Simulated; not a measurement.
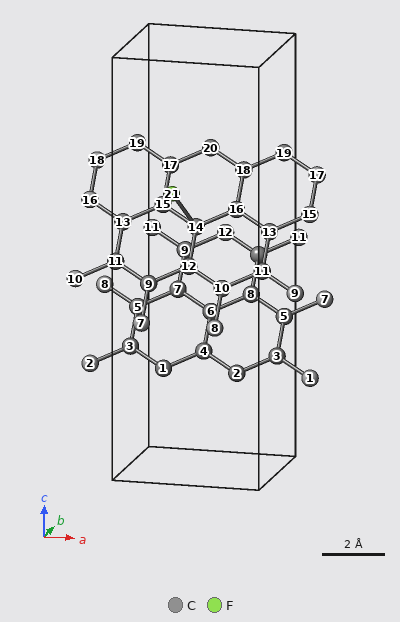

Figure 1. The starting structure (ball-and-stick view of the cell of the calculation, with the vacuum cut short, seen slightly off an axis; neighbours outside the cell are drawn fainter; atoms are numbered from 1 in the order of the input). An atom can appear more than once, as a periodic image.

**C20F: geometry relaxation (part 1 of 6)**

C20F (slab, 21 atoms in the cell), computed with DFT PBE, scalar-relativistic, plane waves, PAW, spin-polarised.

The structure derives from a Materials Project entry. The input holds or restrains some coordinates. Forces given for the steps count only the free coordinates. It belongs to a series of runs on one base structure; here: F at a bridge C-C site, atoms relaxed. Figures and captions count atoms from 1; the log counts them from 0 in places.

**Input file**
```yaml
crystal:
  lattice:
    - [4.91312976, 0.0, 0.0]
    - [0.0, 4.53196724, 0.0]
    - [0.0, 0.0, 27.1245738935]
  atoms:
    - { symbol: C, position: [0.25, 0.39706956, 0.3686693859] }
    - { symbol: C, position: [0.75, 0.39706956, 0.3686693859] }
    - { symbol: C, position: [0.0, 0.49645133, 0.3888582452] }
    - { symbol: C, position: [0.5, 0.49645133, 0.3888582452] }
    - { symbol: C, position: [0.0, 0.69490985, 0.4292874828] }
    - { symbol: C, position: [0.5, 0.69490985, 0.4292874828] }
    - { symbol: C, position: [0.25, 0.79429163, 0.4494763328] }
    - { symbol: C, position: [0.75, 0.79429163, 0.4494763328] }
    - { symbol: C, position: [0.25, 0.99275015, 0.4899055703] }
    - { symbol: C, position: [0.75, 0.99275015, 0.4899055703] }
    - { symbol: C, position: [0.0, 0.09213193, 0.5100944297] }
    - { symbol: C, position: [0.5, 0.09213193, 0.5100944297] }
    - { symbol: C, position: [0.0, 0.29059044, 0.5505236672] }
    - { symbol: C, position: [0.5, 0.29059044, 0.5505236672] }
    - { symbol: C, position: [0.25, 0.38997222, 0.5707125172] }
    - { symbol: C, position: [0.75, 0.38997222, 0.5707125172] }
    - { symbol: C, position: [0.25, 0.58843074, 0.6111417548] }
    - { symbol: C, position: [0.75, 0.58843074, 0.6111417548] }
    - { symbol: C, position: [0.0, 0.68781252, 0.6313306141] }
    - { symbol: C, position: [0.5, 0.68781252, 0.6313306141] }
    - { symbol: F, position: [0.375, 0.13812163, 0.5959383531], spin: 1.0 }
basis:
  ecutwfc: 600.0
  fft_grid_basis: typed
kpoints:
  mp_grid: { grid: [5, 6, 1] }
hamiltonian:
  xc: pbe
  pseudopotentials: { kind: paw }
scf:
  occupations: { method: gaussian, width: 0.1 }
output:
  forces: true
  eigenvalues: true
  populations: true
efield:
  axis: 3
  dipole_correction: true
  ramp_width: 0.04
magnetization:
  spin_polarized: true
relax:
  adjacent_minimum: "off"
  f_tol: 0.04
  max_steps: 40
  constraints: [{ sites: [0, 1, 2, 3, 4, 5, 6, 7] }]
```

Hardware: 2 threads of AMD EPYC (Zen 5), 64 GiB of memory available, shared host.

Command:
```bash
dft run input.yaml --threads 2 --pin off --max-ram 4423MiB --backend cpu --events-out ev --progress --plain --runs-dir out
```

**The program's output**
```
Engine: dft, x86_64-unknown-linux-gnu
Pseudopotentials: kind: paw
Pseudopotential: C, paw, valence charge 4, recommended cutoff 420 eV (normal), C.paw
Pseudopotential: F, paw, valence charge 7, recommended cutoff 420 eV (normal), F.paw
Functional definition: PBE
  parameter kappa = 0.804
  parameter beta = 0.06672455060314922
  exchange = pbe_x(kappa = kappa, mu = beta*pi^2/3)
  correlation = pbe_c(beta = beta)
Crystal: 21 atoms, lattice volume = 603.960 Å³
Basis set: ecut = 600 eV, 20157 PW (Γ), exchange–correlation on 80×80×450 points (8 copies of the dense FFT grid, shifted against one another)
Bands: 65, of which v1, the nominal top of the filled ones, is band 44 counted from 1 (43 counted from 0)
Symmetry: 1 space group operations
k-points: 16 of 30 (time reversal used)
Non-local potential: C, projectors of the file, l = 0: 2, l = 1: 2, l = 2: 1
Non-local potential: F, projectors of the file, l = 0: 2, l = 1: 2, l = 2: 1
PAW form: soft (Blöchl's): semilocal exchange-correlation on the pseudo side does not see the compensation charge
PAW one-centre angular grid: C, 110 points (default); XC on 64 Gauss nodes
PAW one-centre angular grid: F, 110 points (default); XC on 64 Gauss nodes
Initial density: superposition of atomic densities (neutral atoms: chi_scale 0, normalization atom)
Starting moments: Σ|m| = 1 μB on 1 of 21 sites
Initial wavefunctions: pseudopotential atomic-orbital guess
Functional: x = pbe(κ = 0.804, μ = 0.2195149727645171), c = pbe(β = 0.06672455060314922)
```

The PBE relaxation behind this (21 atoms in its input) took 21 min of wall time on 2 threads of AMD EPYC 9R45 (Zen 5). The machine was shared with other jobs. The program was a development build.
